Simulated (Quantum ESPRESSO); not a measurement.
# How ScF3 (R32) screens a charge (Quantum ESPRESSO)

Aim: the relaxed cell of ScF3 (R32) and its electronic and static dielectric tensors, which screen a charged defect from its periodic copies.

Calculated with Quantum ESPRESSO 7.5; Quantum ESPRESSO plane-wave DFT, PBEsol, GBRV 1.5 PBEsol potentials.

## Step 1: Starting point

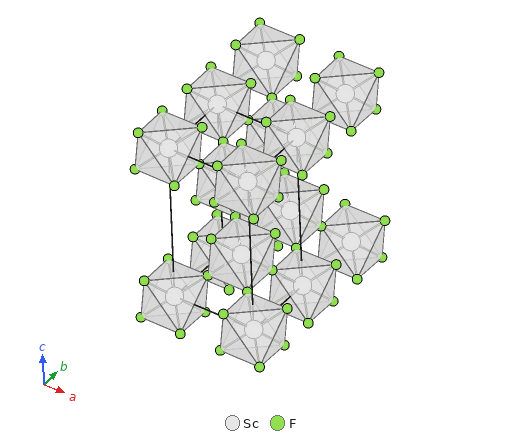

Start, viewed slightly off an axis; scandium white, fluorine green. 1×2×1 cells are drawn. This picture shows the conventional cell, with its axes. Some periodic images of atoms are drawn too.

## Step 2: Relaxing cell and atoms

Linear response needs a structure at rest, so cell and atoms are relaxed first, and a last SCF run takes the basis of the final cell.

pw.in

```
&CONTROL
  calculation = 'vc-relax'
  prefix = 'pwscf'
  outdir = './tmp'
  pseudo_dir = './pseudo'
  tprnfor = .true.
  tstress = .true.
  disk_io = 'low'
  nstep = 70
  forc_conv_thr = 0.00019
  etot_conv_thr = 0.0001
/
&SYSTEM
  ibrav = 0
  nat = 4
  ntyp = 2
  ecutwfc = 40
  ecutrho = 324
  nbnd = 20
  occupations = 'fixed'
/
&ELECTRONS
  conv_thr = 4d-09
  electron_maxstep = 100
  mixing_beta = 0.5
/
&IONS
  ion_dynamics = 'bfgs'
/
&CELL
  press_conv_thr = 0.3
/
ATOMIC_SPECIES
Sc    44.9559 sc_pbesol_v1.uspp.F.UPF
F     18.9984 f_pbesol_v1.4.uspp.F.UPF
CELL_PARAMETERS angstrom
   2.8568378000    1.6493961000    2.3311476000
  -2.8568378000    1.6493961000    2.3311476000
   0.0000000000   -3.2987921000    2.3311476000
ATOMIC_POSITIONS crystal
Sc     1.0000000000    0.0000000000    0.0000000000
F      0.5000000000    0.0019302500    0.9980697500
F      0.0019302500    0.9980697500    0.5000000000
F      0.9980697500    0.5000000000    0.0019302500
K_POINTS automatic
7 7 7 0 0 0
```

On the command line:

```sh
$ OMP_NUM_THREADS=1 mpirun -n 4 pw.x -nk 4 -in pw.in > pw.out
```

The program printed:

```text
[shortened: banners, details of potentials and solvers, and blank lines are left out]
     Message from routine setup:
     using ibrav=0 with symmetry is DISCOURAGED, use correct ibrav instead
     K-points division:     npool     =       4
     G-vector sticks info
     bravais-lattice index     =            0
     lattice parameter (alat)  =       7.6332  a.u.
     unit-cell volume          =     444.7625 (a.u.)^3
     number of atoms/cell      =            4
     number of atomic types    =            2
     number of electrons       =        32.00
     number of Kohn-Sham states=           20
     kinetic-energy cutoff     =      40.0000  Ry
     charge density cutoff     =     324.0000  Ry
     scf convergence threshold =      4.0E-09
     mixing beta               =       0.5000
     number of iterations used =            8  plain     mixing
     energy convergence thresh.=      1.0E-04
     force convergence thresh. =      1.9E-04
     press convergence thresh. =      3.0E-01
     Exchange-correlation= SLA  PW   PSX  PSC
                           (   1   4  10   8   0   0   0)
     nstep                     =           70
     crystal axes: (cart. coord. in units of alat)
               a(1) = (   0.707253   0.408333   0.577111 )
               a(2) = (  -0.707253   0.408333   0.577111 )
               a(3) = (   0.000000  -0.816666   0.577111 )
     PseudoPot. # 1 for Sc read from file:
     sc_pbesol_v1.uspp.F.UPF
     Pseudo is Ultrasoft + core correction, Zval = 11.0
[...]
PseudoPot. # 2 for F  read from file:
     f_pbesol_v1.4.uspp.F.UPF
     Pseudo is Ultrasoft, Zval =  7.0
     atomic species   valence    mass     pseudopotential
     Sc               11.00    44.95590     Sc( 1.00)
     F                 7.00    18.99840     F ( 1.00)
      6 Sym. Ops. (no inversion) found
     site n.     atom                  positions (alat units)
         1        Sc     tau(   1) = (   0.7072534   0.4083329   0.5771108  )
         2        F      tau(   2) = (   0.3522615  -0.6101348   0.8656662  )
[...]
number of k points=    44
                       cart. coord. in units 2pi/alat
        k(    1) = (   0.0000000   0.0000000   0.0000000), wk =   0.0058309
        k(    2) = (   0.0000000  -0.1166182   0.0825128), wk =   0.0349854
[...]
Dense  grid:    43807 G-vectors     FFT dimensions: (  45,  45,  45)
     Smooth grid:    15269 G-vectors     FFT dimensions: (  32,  32,  32)
     Check: negative core charge=   -0.000002
     starting charge      31.9977, renormalised to      32.0000
     Self-consistent Calculation
     iteration #  1     ecut=    40.00 Ry     beta= 0.50
     total energy              =    -240.26347401 Ry
     estimated scf accuracy    <       0.61449227 Ry
     iteration #  2     ecut=    40.00 Ry     beta= 0.50
[...]
total energy              =    -240.47652163 Ry
     estimated scf accuracy    <          6.0E-09 Ry
     iteration #  9     ecut=    40.00 Ry     beta= 0.50
[...]
k = 0.0000 0.0000 0.0000 (  1929 PWs)   bands (ev):
   -46.3330 -25.0874 -25.0874 -25.0874 -20.3837 -20.1187 -20.1187  -2.2069
    -2.2069  -2.2054  -1.0417  -1.0400  -1.0400  -1.0064  -1.0064  -1.0039
[...]
k = 0.0000-0.1166 0.0825 (  1894 PWs)   bands (ev):
   -46.3321 -25.1691 -25.0866 -25.0865 -20.3383 -20.1178 -20.0059  -2.4119
    -2.1836  -2.1826  -1.2128  -1.1260  -1.1253  -1.0616  -1.0163  -1.0140
[...]
[... the bands of further k-points are left out ...]
     highest occupied, lowest unoccupied level (ev):    -0.5063    5.7048
!    total energy              =    -240.47652164 Ry
     estimated scf accuracy    <          4.8E-10 Ry
[...]
convergence has been achieved in   9 iterations
     Forces acting on atoms (cartesian axes, Ry/au):
     atom    1 type  1   force =    -0.00000000   -0.00000000   -0.00000000
     atom    2 type  2   force =     0.00027863   -0.00048261    0.00000000
[...]
Total force =     0.000965     Total SCF correction =     0.000001
          total   stress  (Ry/bohr**3)                   (kbar)     P=      -18.23
  -0.00012462  -0.00000000  -0.00000000          -18.33       -0.00       -0.00
  -0.00000000  -0.00012462   0.00000000           -0.00      -18.33        0.00
[...]
number of scf cycles    =   1
     number of bfgs steps    =   0
     enthalpy           new  =    -240.4765216365 Ry
     new trust radius        =       0.0131412522 bohr
[...]
new unit-cell volume =    440.64123 a.u.^3 (    65.29629 Ang^3 )
[...]
CELL_PARAMETERS (angstrom)
   2.847937016   1.644257230   2.324005477
  -2.847937016   1.644257230   2.324005477
[...]
ATOMIC_POSITIONS (crystal)
Sc               1.0000000000       -0.0000000000        0.0000000000
F                0.5000000000        0.0018786380        0.9981213620
[...]
Self-consistent Calculation
     iteration #  1     ecut=    40.00 Ry     beta= 0.50
     total energy              =    -240.47690103 Ry
     estimated scf accuracy    <       0.00003230 Ry
[... 49 further cycles ...]
     iteration #  1     ecut=    40.00 Ry     beta= 0.50
[...]
total energy              =    -240.47685160 Ry
     estimated scf accuracy    <          2.3E-10 Ry
     iteration # 10     ecut=    40.00 Ry     beta= 0.50
     End of self-consistent calculation
          k = 0.0000 0.0000 0.0000 (  1863 PWs)   bands (ev):
   -46.0642 -24.8359 -24.8359 -24.8359 -20.2784 -20.0110 -20.0110  -2.0668
    -2.0658  -2.0658  -0.9182  -0.9182  -0.9166  -0.8695  -0.8682  -0.8682
[...]
k = 0.0000-0.1174 0.0830 (  1875 PWs)   bands (ev):
   -46.0633 -24.9275 -24.8352 -24.8351 -20.2309 -20.0100 -19.8858  -2.2740
    -2.0430  -2.0423  -1.0880  -1.0019  -1.0018  -0.9404  -0.8831  -0.8814
[...]
[... the bands of further k-points are left out ...]
     highest occupied, lowest unoccupied level (ev):    -0.3674    5.9409
!    total energy              =    -240.47685160 Ry
     estimated scf accuracy    <          8.4E-12 Ry
     The total energy is the sum of the following terms:
     one-electron contribution =    -165.33907255 Ry
     hartree contribution      =      94.42313362 Ry
     xc contribution           =     -40.90912600 Ry
     ewald contribution        =    -128.65178667 Ry
     convergence has been achieved in  10 iterations
     Forces acting on atoms (cartesian axes, Ry/au):
     atom    1 type  1   force =     0.00000000    0.00000000    0.00000000
     atom    2 type  2   force =     0.00003153   -0.00005462    0.00000000
[...]
Total force =     0.000109     Total SCF correction =     0.000000
          total   stress  (Ry/bohr**3)                   (kbar)     P=       -0.83
  -0.00000521   0.00000000  -0.00000000           -0.77        0.00       -0.00
  -0.00000000  -0.00000521   0.00000000           -0.00       -0.77        0.00
[...]
JOB DONE.
```

Wall time 49 s (4 MPI ranks of Arm Neoverse V1, shared host); peak memory 0.41 GiB.

The volume goes from 65.91 to 64.70 Å³, a change of -1.8 %.

## Step 3: Response to a field and to displacements

After an SCF run on the relaxed cell, ph.x solves the response to a uniform field (electronic tensor, Born charges) and to each displacement at the zone centre; dynmat.x imposes the sum rule and adds the polar modes' share, which gives the static tensor.

pw.in

```
&CONTROL
  calculation = 'scf'
  prefix = 'pwscf'
  outdir = './tmp'
  pseudo_dir = './pseudo'
  tprnfor = .true.
  disk_io = 'low'
/
&SYSTEM
  ibrav = 0
  nat = 4
  ntyp = 2
  ecutwfc = 40
  ecutrho = 324
  nbnd = 20
  occupations = 'fixed'
/
&ELECTRONS
  conv_thr = 4d-09
  electron_maxstep = 100
  mixing_beta = 0.5
/
ATOMIC_SPECIES
Sc    44.9559 sc_pbesol_v1.uspp.F.UPF
F     18.9984 f_pbesol_v1.4.uspp.F.UPF
CELL_PARAMETERS angstrom
   2.8381235718    1.6385914353    2.3185849093
  -2.8381235718    1.6385914353    2.3185849093
   0.0000000000   -3.2771827706    2.3185849088
ATOMIC_POSITIONS crystal
Sc     1.0000000000    0.0000000000    0.0000000000
F      0.5000000000    0.0002426376    0.9997573624
F      0.0002426376    0.9997573624    0.5000000000
F      0.9997573624    0.5000000000    0.0002426376
K_POINTS automatic
6 6 6 0 0 0
```

ph.in

```
dielectric tensors
&INPUTPH
  prefix = 'pwscf'
  outdir = './tmp'
  tr2_ph = 1d-15
  epsil = .true.
  trans = .true.
  fildyn = 'dyn'
  alpha_mix(1) = 0.5
/
0.0 0.0 0.0
```

dynmat.in

```
&INPUT
  fildyn = 'dyn'
  asr = 'crystal'
  lperm = .true.
/
```

On the command line:

```sh
$ OMP_NUM_THREADS=1 mpirun -n 4 pw.x -nk 4 -in pw.in > pw.out
$ OMP_NUM_THREADS=1 mpirun -n 4 ph.x -nk 4 -in ph.in > ph.out
$ OMP_NUM_THREADS=1 dynmat.x -in dynmat.in > dynmat.out
```

The program printed:

```text
[shortened: banners, details of potentials and solvers, and blank lines are left out]
[banner, memory and clock lines left out]
     ./tmp/pwscf.save/
     IMPORTANT: XC functional enforced from input :
     Exchange-correlation= PBESOL
                           (   1   4  10   8   0   0   0)
     Any further DFT definition will be discarded
     Please, verify this is what you really want
     G-vector sticks info
     Check: negative core charge=   -0.000002
     Number and degeneracy of irreps per q-point
       N         xq(1)         xq(2)         xq(3)   N irreps
       1   0.000000000   0.000000000   0.000000000       8
        1   1   1   1   2   2   2   2
     Calculation of q =    0.0000000   0.0000000   0.0000000
     dielectric tensors
     bravais-lattice index     =            0
     lattice parameter (alat)  =       7.5862  a.u.
     unit-cell volume          =     436.5890 (a.u.)^3
     number of atoms/cell      =            4
     number of atomic types    =            2
     kinetic-energy cut-off    =      40.0000  Ry
     charge density cut-off    =     324.0000  Ry
     convergence threshold     =      1.0E-15
     beta                      =       0.5000
     number of iterations used =            4
     Exchange-correlation= PBESOL
                           (   1   4  10   8   0   0   0)
     crystal axes: (cart. coord. in units of alat)
               a(1) = (  0.7070  0.4082  0.5776 )
               a(2) = ( -0.7070  0.4082  0.5776 )
               a(3) = (  0.0000 -0.8163  0.5776 )
     Atoms inside the unit cell:
     site n.  atom      mass           positions (alat units)
        1  Sc     44.9559   tau(    1) = (    0.70698    0.40817    0.57756  )
        2  F      18.9984   tau(    2) = (    0.35332   -0.61196    0.86634  )
        3  F      18.9984   tau(    3) = (   -0.70663    0.00000    0.86634  )
        4  F      18.9984   tau(    4) = (    0.35332    0.61196    0.86634  )
     Computing dynamical matrix for
                    q = (   0.0000000   0.0000000   0.0000000 )
      7 Sym.Ops. (with q -> -q+G )
     G cutoff =  472.3173  (  43003 G-vectors)     FFT grid: ( 45, 45, 45)
     G cutoff =  233.2431  (  14939 G-vectors)  smooth grid: ( 32, 32, 32)
     number of k points=    32
                       cart. coord. in units 2pi/alat
        k(    1) = (   0.0000000   0.0000000   0.0000000), wk =   0.0092593
[... left out ...]
     PseudoPot. # 1 for Sc read from file:
     sc_pbesol_v1.uspp.F.UPF
     Pseudo is Ultrasoft + core correction, Zval = 11.0
[...]
PseudoPot. # 2 for F  read from file:
     f_pbesol_v1.4.uspp.F.UPF
     Pseudo is Ultrasoft, Zval =  7.0
     Mode symmetry, D_3 (32)    point group:
     Electric field:
     Dielectric constant
     Born effective charges as d Force / d E
     Atomic displacements:
     There are    8 irreducible representations
     Representation     1      1 modes -  To be done
     Representation     2      1 modes -  To be done
     Representation     3      1 modes -  To be done
     Representation     4      1 modes -  To be done
     Representation     5      2 modes -  To be done
     Representation     6      2 modes -  To be done
[... left out ...]
      Ey  (        0.00000        3.98120        0.00000 )
      Ez  (       -0.00000        0.00000        3.98361 )
           atom    2  F     Mean Z*:       -1.32311
      Ex  (       -1.66473       -0.59219       -0.83807 )
      Ey  (       -0.59219       -0.98093       -0.48386 )
      Ez  (       -0.83778       -0.48369       -1.32365 )
           atom    3  F     Mean Z*:       -1.32311
      Ex  (       -0.63903       -0.00000       -0.00000 )
      Ey  (       -0.00000       -2.00663        0.96772 )
      Ez  (        0.00000        0.96739       -1.32365 )
           atom    4  F     Mean Z*:       -1.32311
      Ex  (       -1.66473        0.59219        0.83807 )
      Ey  (        0.59219       -0.98093       -0.48386 )
      Ez  (        0.83778       -0.48369       -1.32365 )
          Effective charges Sum: Mean:        0.01269
              0.01270       -0.00000       -0.00000
[... left out ...]
          Effective charges (d Force / dE) in cartesian axis with asr applied:
           atom    1  Sc    Mean Z*:        3.97884
      E*x (        3.97803        0.00000        0.00000 )
      E*y (        0.00000        3.97803       -0.00000 )
      E*z (       -0.00000       -0.00000        3.98045 )
           atom    2  F     Mean Z*:       -1.32628
      E*x (       -1.66791       -0.59219       -0.83807 )
      E*y (       -0.59219       -0.98411       -0.48386 )
      E*z (       -0.83778       -0.48369       -1.32682 )
           atom    3  F     Mean Z*:       -1.32628
      E*x (       -0.64221       -0.00000       -0.00000 )
      E*y (       -0.00000       -2.00981        0.96772 )
      E*z (        0.00000        0.96739       -1.32682 )
           atom    4  F     Mean Z*:       -1.32628
      E*x (       -1.66791        0.59219        0.83807 )
      E*y (        0.59219       -0.98411       -0.48386 )
      E*z (        0.83778       -0.48369       -1.32682 )
     Representation #   1 mode #   1
     Self-consistent Calculation
[... left out ...]
     Self-consistent Calculation
[... left out ...]
     Self-consistent Calculation
[... left out ...]
          Dielectric constant in cartesian axis
          (       2.247887813      -0.000000000      -0.000000000 )
          (       0.000000000       2.247887822      -0.000000018 )
          (      -0.000000000      -0.000000018       2.248582856 )
[... left out ...]
     freq (    1) =       0.433780 [THz] =      14.469338 [cm-1]
     freq (    2) =       0.433780 [THz] =      14.469338 [cm-1]
     freq (    3) =       0.513352 [THz] =      17.123588 [cm-1]
     freq (    4) =       3.900531 [THz] =     130.107718 [cm-1]
     freq (    5) =       3.900531 [THz] =     130.107719 [cm-1]
     freq (    6) =       3.903895 [THz] =     130.219908 [cm-1]
     freq (    7) =       5.817691 [THz] =     194.057289 [cm-1]
     freq (    8) =       5.837073 [THz] =     194.703801 [cm-1]
     freq (    9) =       5.837073 [THz] =     194.703802 [cm-1]
     freq (   10) =      13.624827 [THz] =     454.475319 [cm-1]
     freq (   11) =      13.628316 [THz] =     454.591693 [cm-1]
     freq (   12) =      13.628316 [THz] =     454.591696 [cm-1]
[... left out ...]
     freq (   1-   2) =         14.5  [cm-1]   --> E               I+R
     freq (   3-   3) =         17.1  [cm-1]   --> A_2             I
     freq (   4-   5) =        130.1  [cm-1]   --> E               I+R
     freq (   6-   6) =        130.2  [cm-1]   --> A_1             R
     freq (   7-   7) =        194.1  [cm-1]   --> A_2             I
     freq (   8-   9) =        194.7  [cm-1]   --> E               I+R
     freq (  10-  10) =        454.5  [cm-1]   --> A_2             I
     freq (  11-  12) =        454.6  [cm-1]   --> E               I+R
```

Wall time 3.1 min (4 MPI ranks); peak memory 0.45 GiB.

dynmat.x ends with

```
# mode   [cm-1]    [THz]      IR
    1     -0.00   -0.0000    0.0000
    2     -0.00   -0.0000    0.0000
    3      0.00    0.0000    0.0000
    4    130.11    3.9005    0.0000
    5    130.11    3.9005    0.0000
    6    130.22    3.9039    0.0000
    7    194.12    5.8197    4.1993
    8    194.81    5.8402    4.2193
    9    194.81    5.8402    4.2193
   10    454.49   13.6252   13.7546
   11    454.67   13.6307   13.7168
   12    454.67   13.6307   13.7168

Electronic dielectric permittivity tensor (relative, adimensional)
         2.247888    0.000000   -0.000000
        -0.000000    2.247888   -0.000000
        -0.000000   -0.000000    2.248583

 ... with zone-center polar mode contributions
         8.100590    0.000000    0.000000
         0.000000    8.100590   -0.000000
         0.000000   -0.000000    8.117394
```

Electronic dielectric tensor:

```
2.25 0.00 0.00
0.00 2.25 0.00
0.00 0.00 2.25
```

Static dielectric tensor:

```
8.10 0.00 0.00
0.00 8.10 0.00
0.00 0.00 8.12
```

Optical modes at the zone centre without the long-range field (cm⁻¹): 130, 130, 130, 194, 195, 195, 454, 455, 455.

## Step 4: Results

```yaml
electronic_dielectric_constant_mean: 2.25
static_dielectric_constant_mean: 8.11
lowest_optical_mode: 130 cm⁻¹
highest_optical_mode_without_the_long_range_field: 455 cm⁻¹
```

What this shows: The electrons alone screen by 2.25 on average and the ions raise this to 8.11, so the ions give 72 % of the static constant. All optical modes are real, so the cell is stable against zone-centre distortions; other wavevectors weren't tested. A semilocal functional tends to give too large an electronic constant, the mesh wasn't converged for it, and all is harmonic and at 0 K.

[Logs are printed without paths, hosts, clocks, repeated set-up lines and the standing remarks that a program may print on its own settings, such as how far it seeks lower states.]

[Hosts, paths, dates, database ids (printed as entryN), source tags and the programs' standing remarks are cut or masked in the printed files.]
